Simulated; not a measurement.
# Geometry relaxation, with input and output: NbAl₁₇Ru₁₂ (part 1 of 3)

NbAl₁₇Ru₁₂ (slab, 30 atoms in the cell), computed with DFT PBE, scalar-relativistic, plane waves, PAW, no spin polarisation.

The structure derives from a Materials Project entry. The input holds or restrains some coordinates. Forces given for the steps count only the free coordinates. It belongs to a series of runs on one base structure; here: Nb in place of Al, atoms relaxed.

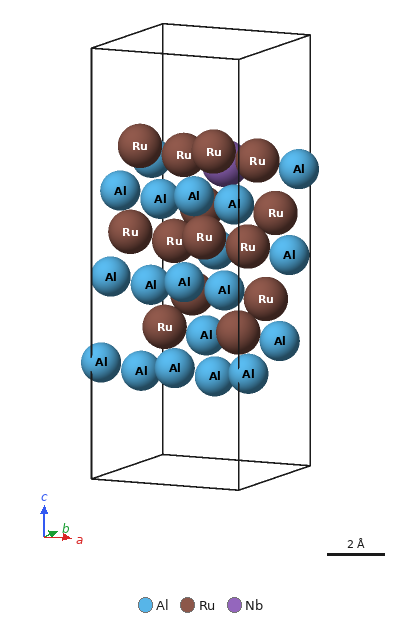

Figure 1. The input geometry (spheres-only view of the cell of the calculation, with the vacuum cut short, seen slightly off an axis). An atom can appear more than once, as a periodic image.

**Input file**
```yaml
crystal:
  lattice:
    - [6.1556035, 0.0, 0.0]
    - [-1.53890088, 7.30699134, 0.0]
    - [0.0, 0.0, 28.4236032458]
  atoms:
    - { symbol: Al, position: [0.11478691, 0.45914765, 0.3518202782] }
    - { symbol: Al, position: [0.61478691, 0.45914765, 0.3518202782] }
    - { symbol: Al, position: [0.02217758, 0.08871031, 0.3723365255] }
    - { symbol: Al, position: [0.52217758, 0.08871031, 0.3723365255] }
    - { symbol: Al, position: [0.429568245, 0.71827297, 0.3928527821] }
    - { symbol: Al, position: [0.929568245, 0.71827297, 0.3928527821] }
    - { symbol: Ru, position: [0.333852745, 0.33541097, 0.4140571552] }
    - { symbol: Ru, position: [0.833852745, 0.33541097, 0.4140571552] }
    - { symbol: Ru, position: [0.23267999, 0.93071996, 0.4364705106] }
    - { symbol: Ru, position: [0.73267999, 0.93071996, 0.4364705106] }
    - { symbol: Al, position: [0.13696449, 0.54785796, 0.4576748838] }
    - { symbol: Al, position: [0.63696449, 0.54785796, 0.4576748838] }
    - { symbol: Al, position: [0.044355155, 0.17742062, 0.4781911311] }
    - { symbol: Al, position: [0.544355155, 0.17742062, 0.4781911311] }
    - { symbol: Al, position: [0.45174582, 0.80698329, 0.4987073877] }
    - { symbol: Al, position: [0.95174582, 0.80698329, 0.4987073877] }
    - { symbol: Ru, position: [0.35603032, 0.42412128, 0.5199117608] }
    - { symbol: Ru, position: [0.85603032, 0.42412128, 0.5199117608] }
    - { symbol: Ru, position: [0.25485757, 0.01943027, 0.5423251162] }
    - { symbol: Ru, position: [0.75485757, 0.01943027, 0.5423251162] }
    - { symbol: Al, position: [0.15914207, 0.63656827, 0.5635294894] }
    - { symbol: Al, position: [0.65914207, 0.63656827, 0.5635294894] }
    - { symbol: Al, position: [0.066532735, 0.26613093, 0.584045746] }
    - { symbol: Al, position: [0.566532735, 0.26613093, 0.584045746] }
    - { symbol: Nb, position: [0.4739234, 0.8956936, 0.6045619933] }
    - { symbol: Al, position: [0.9739234, 0.8956936, 0.6045619933] }
    - { symbol: Ru, position: [0.3782079, 0.5128316, 0.6257663757] }
    - { symbol: Ru, position: [0.8782079, 0.5128316, 0.6257663757] }
    - { symbol: Ru, position: [0.277035145, 0.10814058, 0.6481797218] }
    - { symbol: Ru, position: [0.777035145, 0.10814058, 0.6481797218] }
basis:
  ecutwfc: 420.0
  fft_grid_basis: typed
kpoints:
  mp_grid: { grid: [5, 4, 1] }
hamiltonian:
  xc: pbe
  pseudopotentials: { kind: paw }
scf:
  occupations: { method: gaussian, width: 0.1 }
output:
  forces: true
  eigenvalues: true
efield:
  axis: 3
  dipole_correction: true
  ramp_width: 0.04
relax:
  adjacent_minimum: "off"
  f_tol: 0.04
  max_steps: 40
  constraints: [{ sites: [0, 1, 2, 3, 4, 5, 6, 7, 8, 9, 10, 11, 12, 13] }]
```

Machine: 4 threads of Intel Xeon @ 2.50GHz (Skylake/Cascade Lake), 189 GiB of memory available, shared host.

Launched with:
```bash
dft run input.yaml --threads 4 --pin off --max-ram 8847MiB --backend cpu --events-out ev --progress --plain --runs-dir out
```

**Log**
```
Engine: dft, x86_64-unknown-linux-gnu
Pseudopotentials: kind: paw
Pseudopotential: Al, paw, valence charge 3, recommended cutoff 420 eV (normal), Al.paw
Pseudopotential: Ru, paw, valence charge 16, recommended cutoff 420 eV (normal), Ru.paw
Pseudopotential: Nb, paw, valence charge 13, recommended cutoff 420 eV (normal), Nb.paw
Functional definition: PBE
  parameter kappa = 0.804
  parameter beta = 0.06672455060314922
  exchange = pbe_x(kappa = kappa, mu = beta*pi^2/3)
  correlation = pbe_c(beta = beta)
Crystal: 30 atoms, lattice volume = 1278.464 Å³
Basis set: ecut = 420 eV, 25079 PW (Γ), exchange–correlation on 90×100×384 points (8 copies of the dense FFT grid, shifted against one another)
Bands: 158, of which v1, the nominal top of the filled ones, is band 128 counted from 1 (127 counted from 0)
Symmetry: 1 space group operations
Space group: P1 (ITA 1), of the structure as read, at distance tolerance 1.1e-4 Å
k-points: 11 of 20 (time reversal used)
Non-local potential: Al, projectors of the file, l = 0: 2, l = 1: 2, l = 2: 1
Non-local potential: Ru, projectors of the file, l = 0: 3, l = 1: 2, l = 2: 2, l = 3: 1
Non-local potential: Nb, projectors of the file, l = 0: 3, l = 1: 2, l = 2: 2, l = 3: 1
PAW form: soft (Blöchl's): semilocal exchange-correlation on the pseudo side does not see the compensation charge
PAW one-centre angular grid: Al, 110 points (default); XC on 64 Gauss nodes
PAW one-centre angular grid: Ru, 590 points (default); XC on 64 Gauss nodes
PAW one-centre angular grid: Nb, 590 points (default); XC on 64 Gauss nodes
Initial density: superposition of atomic densities (neutral atoms: chi_scale 0, normalization atom), corrected by the library's trained network
Initial wavefunctions: pseudopotential atomic-orbital guess
Functional: x = pbe(κ = 0.804, μ = 0.2195149727645171), c = pbe(β = 0.06672455060314922)
SCF iter   1: F=—  HF=-84237.182929 eV  |F-HF|=—  |Δ(HF+E_count)|=         —  Δρ=4.45e-3  dr2=5.53e-1  ethr=1.77e-3  p=-0.075 e·Å  D=-1.06e-2 V/Å  ΔV_dip=0.30 eV  dr2_dipole=1.10e-2  V_vac-E_F(+/−)=4.27/3.97 eV  ⟨swp⟩=9.0  Hψ=8783  notcnv=0  defer=10
efield: sawtooth ramp at fractional position 0.9800 (placed from the atoms, in the widest stretch of the axis that holds none; the zero of the levels goes with the place), width 0.0400; the density the first Hamiltonian is built on has a dipole p = -0.075 e·Å; the dipole correction subtracts the counter field D = -1.06e-2 V/Å, which shifts the + side's vacuum level by +0.30 eV against the − side's; the planar-averaged density in the ramp window peaks in size at 3.1e-6 e/Å³
preconditioner: auto → LDOS  [metal: Δε(μ)=0.030 eV  Ē_g=5.036 eV  σ=0.100 eV  W_gap=0.16  n_scr=186 (ndim 8)  ℏωp=12.8 eV  f_vac=0.590  D(μ)=17.37/eV (n_scr^D=86)  β→1.0]
SCF iter   2: F=—  HF=-84237.174908 eV  |F-HF|=—  |Δ(HF+E_count)|=   8.02e-3  Δρ=2.93e-3  dr2=3.21e-1  ethr=2.16e-4  p=-0.067 e·Å  D=-9.50e-3 V/Å  ΔV_dip=0.27 eV  dr2_dipole=2.13e-2  V_vac-E_F(+/−)=4.15/3.88 eV  ⟨swp⟩=2.0  Hψ=2850  notcnv=0  defer=208
SCF iter   3: F=—  HF=-84237.134995 eV  |F-HF|=—  |Δ(HF+E_count)|=   3.99e-2  Δρ=1.20e-3  dr2=6.98e-2  ethr=1.25e-4  p=-0.063 e·Å  D=-8.99e-3 V/Å  ΔV_dip=0.26 eV  dr2_dipole=4.01e-4  V_vac-E_F(+/−)=4.14/3.88 eV  ⟨swp⟩=2.6  Hψ=3219  notcnv=0  defer=208
SCF iter   4: F=—  HF=-84237.127033 eV  |F-HF|=—  |Δ(HF+E_count)|=   7.96e-3  Δρ=5.09e-4  dr2=9.66e-3  ethr=2.73e-5  p=-0.062 e·Å  D=-8.85e-3 V/Å  ΔV_dip=0.25 eV  dr2_dipole=3.67e-5  V_vac-E_F(+/−)=4.12/3.87 eV  ⟨swp⟩=2.8  Hψ=2918  notcnv=0  defer=208
SCF iter   5: F=—  HF=-84237.125837 eV  |F-HF|=—  |Δ(HF+E_count)|=   1.20e-3  Δρ=1.87e-4  dr2=1.66e-3  ethr=3.77e-6  p=-0.062 e·Å  D=-8.82e-3 V/Å  ΔV_dip=0.25 eV  dr2_dipole=7.63e-5  V_vac-E_F(+/−)=4.10/3.85 eV  ⟨swp⟩=2.1  Hψ=2295  notcnv=0  defer=107
SCF iter   6: F=—  HF=-84237.125911 eV  |F-HF|=—  |Δ(HF+E_count)|=   7.40e-5  Δρ=1.29e-4  dr2=7.09e-4  ethr=6.47e-7  p=-0.063 e·Å  D=-8.86e-3 V/Å  ΔV_dip=0.25 eV  dr2_dipole=6.74e-5  V_vac-E_F(+/−)=4.10/3.84 eV  ⟨swp⟩=2.2  Hψ=2339  notcnv=0  defer=107
SCF iter   7: F=—  HF=-84237.125898 eV  |F-HF|=—  |Δ(HF+E_count)|=   1.36e-5  Δρ=4.71e-5  dr2=1.10e-4  ethr=2.77e-7  p=-0.063 e·Å  D=-8.96e-3 V/Å  ΔV_dip=0.25 eV  dr2_dipole=1.55e-5  V_vac-E_F(+/−)=4.09/3.84 eV  ⟨swp⟩=2.1  Hψ=2245  notcnv=0  defer=107
SCF iter   8: F=-84237.125904 eV  HF=-84237.125900 eV  |F-HF|=4.03e-6  |Δ(HF+E_count)|=   2.57e-6  Δρ=1.85e-5  dr2=8.46e-6  ethr=1.56e-8  p=-0.064 e·Å  D=-9.01e-3 V/Å  ΔV_dip=0.26 eV  dr2_dipole=1.80e-6  V_vac-E_F(+/−)=4.09/3.84 eV  ⟨swp⟩=19.5  Hψ=9401  notcnv=0
SCF 1 converged in 8 iterations: F = -84237.125904 eV  dr2 = 8.46e-6
  greatest PAW one-centre occupation: 0.999 electrons in one spin orbital (limit 2), on the Ru atom at site 28 (counted from 0), in its partial waves of l = 0
relax step   1: F+E_penalty+E_count = -84237.12590421 eV  Δ(F+E_penalty+E_count) = +0.000e0 eV  max|allowed force component| = 3.530e0 eV/Å  Δτ_max = 0.0000 Å  (8 SCF iters, dr2 threshold 4.00e-5 eV, accepted)
Initial density: handed on by an earlier stage of this run
Initial wavefunctions: those handed on with the density
iter 1 solved again at ethr=2.20e-4 eV; its pass at ethr=3.10e-3 eV (dr2=5.63e-1 eV) is discarded
SCF iter   1: F=—  HF=-84238.059636 eV  |F-HF|=—  |Δ(HF+E_count)|=         —  Δρ=6.57e-3  dr2=6.30e-1  ethr=2.20e-4  p=-0.064 e·Å  D=-9.01e-3 V/Å  ΔV_dip=0.26 eV  dr2_dipole=8.04e-2  V_vac-E_F(+/−)=4.13/3.87 eV  ⟨swp⟩=2.0  Hψ=5647  notcnv=0  defer=215
efield: sawtooth ramp at fractional position 0.9800 (handed on by an earlier solve), width 0.0400; the density the first Hamiltonian is built on has a dipole p = -0.064 e·Å; the dipole correction subtracts the counter field D = -9.01e-3 V/Å, which shifts the + side's vacuum level by +0.26 eV against the − side's; the planar-averaged density in the ramp window peaks in size at 2.4e-7 e/Å³
preconditioner: auto → LDOS  [metal: Δε(μ)=0.012 eV  Ē_g=5.071 eV  σ=0.100 eV  W_gap=0.07  n_scr=186 (ndim 8)  ℏωp=12.8 eV  f_vac=0.595  D(μ)=17.63/eV (n_scr^D=86)  β→1.0]
SCF iter   2: F=—  HF=-84238.044219 eV  |F-HF|=—  |Δ(HF+E_count)|=   1.54e-2  Δρ=3.29e-3  dr2=2.34e-1  ethr=2.20e-4  p=-0.052 e·Å  D=-7.30e-3 V/Å  ΔV_dip=0.21 eV  dr2_dipole=1.48e-2  V_vac-E_F(+/−)=4.05/3.84 eV  ⟨swp⟩=2.2  Hψ=2636  notcnv=0  defer=215
SCF iter   3: F=—  HF=-84238.019961 eV  |F-HF|=—  |Δ(HF+E_count)|=   2.43e-2  Δρ=1.48e-3  dr2=6.59e-2  ethr=9.13e-5  p=-0.066 e·Å  D=-9.39e-3 V/Å  ΔV_dip=0.27 eV  dr2_dipole=1.00e-3  V_vac-E_F(+/−)=4.11/3.84 eV  ⟨swp⟩=2.5  Hψ=2744  notcnv=0  defer=215
SCF iter   4: F=—  HF=-84238.010361 eV  |F-HF|=—  |Δ(HF+E_count)|=   9.60e-3  Δρ=5.19e-4  dr2=4.05e-3  ethr=2.57e-5  p=-0.066 e·Å  D=-9.33e-3 V/Å  ΔV_dip=0.27 eV  dr2_dipole=3.73e-5  V_vac-E_F(+/−)=4.10/3.83 eV  ⟨swp⟩=2.0  Hψ=2567  notcnv=0  defer=216
SCF iter   5: F=—  HF=-84238.009978 eV  |F-HF|=—  |Δ(HF+E_count)|=   3.83e-4  Δρ=1.30e-4  dr2=4.85e-4  ethr=1.58e-6  p=-0.065 e·Å  D=-9.24e-3 V/Å  ΔV_dip=0.26 eV  dr2_dipole=5.32e-5  V_vac-E_F(+/−)=4.09/3.83 eV  ⟨swp⟩=2.1  Hψ=2549  notcnv=0  defer=216
SCF iter   6: F=—  HF=-84238.010127 eV  |F-HF|=—  |Δ(HF+E_count)|=   1.49e-4  Δρ=5.05e-5  dr2=7.14e-5  ethr=1.90e-7  p=-0.065 e·Å  D=-9.26e-3 V/Å  ΔV_dip=0.26 eV  dr2_dipole=1.15e-6  V_vac-E_F(+/−)=4.09/3.83 eV  ⟨swp⟩=2.0  Hψ=2404  notcnv=0  defer=216
SCF iter   7: F=-84238.010167 eV  HF=-84238.010169 eV  |F-HF|=1.72e-6  |Δ(HF+E_count)|=   4.13e-5  Δρ=1.92e-5  dr2=1.04e-5  ethr=2.79e-8  p=-0.066 e·Å  D=-9.28e-3 V/Å  ΔV_dip=0.26 eV  dr2_dipole=1.15e-7  V_vac-E_F(+/−)=4.09/3.83 eV  ⟨swp⟩=17.5  Hψ=8865  notcnv=0
SCF 2 converged in 7 iterations: F = -84238.010167 eV  dr2 = 1.04e-5
[... from here on the iterations of each SCF are left out, up to the last one ...]
relax step   2: F+E_penalty+E_count = -84238.01016695 eV  Δ(F+E_penalty+E_count) = -8.843e-1 eV  max|allowed force component| = 1.178e0 eV/Å  Δτ_max = 0.1997 Å  (7 SCF iters, dr2 threshold 1.00e-4 eV, accepted)
efield: sawtooth ramp at fractional position 0.9800 (handed on by an earlier solve), width 0.0400; the density the first Hamiltonian is built on has a dipole p = -0.066 e·Å; the dipole correction subtracts the counter field D = -9.28e-3 V/Å, which shifts the + side's vacuum level by +0.26 eV against the − side's; the planar-averaged density in the ramp window peaks in size at 4.8e-7 e/Å³
preconditioner: auto → LDOS  [metal: Δε(μ)=0.013 eV  Ē_g=5.049 eV  σ=0.100 eV  W_gap=0.08  n_scr=186 (ndim 8)  ℏωp=12.8 eV  f_vac=0.594  D(μ)=19.25/eV (n_scr^D=98)  β→1.0]
SCF 3 converged in 6 iterations: F = -84238.264795 eV  dr2 = 2.04e-5
relax step   3: F+E_penalty+E_count = -84238.26479498 eV  Δ(F+E_penalty+E_count) = -2.546e-1 eV  max|allowed force component| = 3.261e-1 eV/Å  Δτ_max = 0.1739 Å  (6 SCF iters, dr2 threshold 8.67e-5 eV, accepted)
efield: sawtooth ramp at fractional position 0.9800 (handed on by an earlier solve), width 0.0400; the density the first Hamiltonian is built on has a dipole p = -0.081 e·Å; the dipole correction subtracts the counter field D = -1.15e-2 V/Å, which shifts the + side's vacuum level by +0.33 eV against the − side's; the planar-averaged density in the ramp window peaks in size at 1.7e-7 e/Å³
preconditioner: auto → LDOS  [metal: Δε(μ)=0.010 eV  Ē_g=5.020 eV  σ=0.100 eV  W_gap=0.06  n_scr=186 (ndim 8)  ℏωp=12.8 eV  f_vac=0.593  D(μ)=20.10/eV (n_scr^D=98)  β→1.0]
SCF 4 converged in 8 iterations: F = -84238.323711 eV  dr2 = 1.05e-6
relax step   4: F+E_penalty+E_count = -84238.32371147 eV  Δ(F+E_penalty+E_count) = -5.892e-2 eV  max|allowed force component| = 2.278e-1 eV/Å  Δτ_max = 0.2000 Å  (8 SCF iters, dr2 threshold 8.15e-6 eV, accepted)
efield: sawtooth ramp at fractional position 0.9800 (handed on by an earlier solve), width 0.0400; the density the first Hamiltonian is built on has a dipole p = -0.111 e·Å; the dipole correction subtracts the counter field D = -1.58e-2 V/Å, which shifts the + side's vacuum level by +0.45 eV against the − side's; the planar-averaged density in the ramp window peaks in size at 9.4e-8 e/Å³
preconditioner: auto → LDOS  [metal: Δε(μ)=0.031 eV  Ē_g=5.043 eV  σ=0.100 eV  W_gap=0.17  n_scr=186 (ndim 8)  ℏωp=12.8 eV  f_vac=0.594  D(μ)=19.96/eV (n_scr^D=98)  β→1.0]
SCF 5 converged in 8 iterations: F = -84238.331769 eV  dr2 = 2.12e-6
relax step   5: F+E_penalty+E_count = -84238.33176887 eV  Δ(F+E_penalty+E_count) = -8.057e-3 eV  max|allowed force component| = 2.211e-1 eV/Å  Δτ_max = 0.0578 Å  (8 SCF iters, dr2 threshold 3.98e-6 eV, accepted)
efield: sawtooth ramp at fractional position 0.9800 (handed on by an earlier solve), width 0.0400; the density the first Hamiltonian is built on has a dipole p = -0.109 e·Å; the dipole correction subtracts the counter field D = -1.54e-2 V/Å, which shifts the + side's vacuum level by +0.44 eV against the − side's; the planar-averaged density in the ramp window peaks in size at 9.0e-8 e/Å³
preconditioner: auto → LDOS  [metal: Δε(μ)=0.012 eV  Ē_g=5.033 eV  σ=0.100 eV  W_gap=0.07  n_scr=186 (ndim 8)  ℏωp=12.8 eV  f_vac=0.594  D(μ)=19.58/eV (n_scr^D=98)  β→1.0]
SCF 6 converged in 6 iterations: F = -84238.345207 eV  dr2 = 1.29e-5
relax step   6: F+E_penalty+E_count = -84238.34520749 eV  Δ(F+E_penalty+E_count) = -1.344e-2 eV  max|allowed force component| = 6.810e-2 eV/Å  Δτ_max = 0.0421 Å  (6 SCF iters, dr2 threshold 2.39e-5 eV, accepted)
SCF iter   1: F=—  HF=-84238.347085 eV  |F-HF|=—  |Δ(HF+E_count)|=         —  Δρ=6.65e-4  dr2=4.18e-3  ethr=3.07e-5  p=-0.110 e·Å  D=-1.56e-2 V/Å  ΔV_dip=0.44 eV  dr2_dipole=7.68e-6  V_vac-E_F(+/−)=4.27/3.83 eV  ⟨swp⟩=2.0  Hψ=2866  notcnv=0  defer=164
efield: sawtooth ramp at fractional position 0.9800 (handed on by an earlier solve), width 0.0400; the density the first Hamiltonian is built on has a dipole p = -0.110 e·Å; the dipole correction subtracts the counter field D = -1.56e-2 V/Å, which shifts the + side's vacuum level by +0.44 eV against the − side's; the planar-averaged density in the ramp window peaks in size at 1.5e-7 e/Å³
preconditioner: auto → LDOS  [metal: Δε(μ)=0.014 eV  Ē_g=5.030 eV  σ=0.100 eV  W_gap=0.08  n_scr=186 (ndim 8)  ℏωp=12.8 eV  f_vac=0.593  D(μ)=19.65/eV (n_scr^D=98)  β→1.0]
SCF iter   2: F=—  HF=-84238.346708 eV  |F-HF|=—  |Δ(HF+E_count)|=   3.77e-4  Δρ=2.67e-4  dr2=1.33e-3  ethr=1.63e-6  p=-0.109 e·Å  D=-1.54e-2 V/Å  ΔV_dip=0.44 eV  dr2_dipole=1.48e-8  V_vac-E_F(+/−)=4.27/3.83 eV  ⟨swp⟩=2.0  Hψ=2982  notcnv=0  defer=174
SCF iter   3: F=—  HF=-84238.346640 eV  |F-HF|=—  |Δ(HF+E_count)|=   6.82e-5  Δρ=1.38e-4  dr2=6.36e-4  ethr=5.20e-7  p=-0.109 e·Å  D=-1.54e-2 V/Å  ΔV_dip=0.44 eV  dr2_dipole=3.47e-6  V_vac-E_F(+/−)=4.27/3.83 eV  ⟨swp⟩=2.1  Hψ=2468  notcnv=0  defer=174
SCF iter   4: F=—  HF=-84238.346601 eV  |F-HF|=—  |Δ(HF+E_count)|=   3.88e-5  Δρ=5.06e-5  dr2=4.74e-5  ethr=2.48e-7  p=-0.109 e·Å  D=-1.54e-2 V/Å  ΔV_dip=0.44 eV  dr2_dipole=1.28e-6  V_vac-E_F(+/−)=4.27/3.83 eV  ⟨swp⟩=2.4  Hψ=2149  notcnv=0  defer=174
SCF iter   5: F=—  HF=-84238.346078 eV  |F-HF|=—  |Δ(HF+E_count)|=   5.23e-4  Δρ=2.02e-5  dr2=1.24e-5  ethr=1.85e-8  p=-0.109 e·Å  D=-1.54e-2 V/Å  ΔV_dip=0.44 eV  dr2_dipole=4.19e-7  V_vac-E_F(+/−)=4.27/3.83 eV  ⟨swp⟩=3.6  Hψ=3252  notcnv=0  defer=174
SCF iter   6: F=—  HF=-84238.346082 eV  |F-HF|=—  |Δ(HF+E_count)|=   3.73e-6  Δρ=6.02e-6  dr2=1.09e-6  ethr=4.85e-9  p=-0.108 e·Å  D=-1.53e-2 V/Å  ΔV_dip=0.44 eV  dr2_dipole=1.35e-7  V_vac-E_F(+/−)=4.26/3.83 eV  ⟨swp⟩=2.0  Hψ=2043  notcnv=0  defer=174
SCF iter   7: F=-84238.346084 eV  HF=-84238.346084 eV  |F-HF|=1.46e-7  |Δ(HF+E_count)|=   1.78e-6  Δρ=1.63e-6  dr2=8.64e-8  ethr=3.91e-11  p=-0.108 e·Å  D=-1.53e-2 V/Å  ΔV_dip=0.44 eV  dr2_dipole=1.53e-8  V_vac-E_F(+/−)=4.26/3.83 eV  ⟨swp⟩=12.3  Hψ=9513  notcnv=0
SCF 7 converged in 7 iterations: F = -84238.346084 eV  dr2 = 8.64e-8
relax step   7: F+E_penalty+E_count = -84238.34608393 eV  Δ(F+E_penalty+E_count) = -8.764e-4 eV  max|allowed force component| = 2.210e-2 eV/Å  Δτ_max = 0.0143 Å  (7 SCF iters, accepted)
```

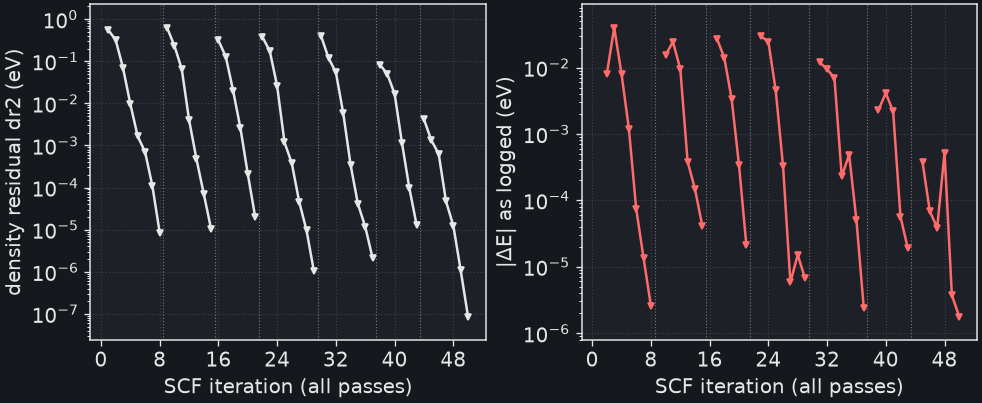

Figure 2. Convergence of the self-consistent field: density residual dr2 and size of the energy change against the SCF iteration. The dotted lines part the SCF passes of the relaxation: geometry steps, rejected trials and re-solves on a re-selected basis. The 7 passes take 6 to 8 iterations each, 50 in all.

Run time: the PBE relaxation behind this (30 atoms in its input) took 15 min on 4 threads of Intel Xeon at 2.5 GHz (Skylake/Cascade Lake). The machine was shared, and the program was a development build.
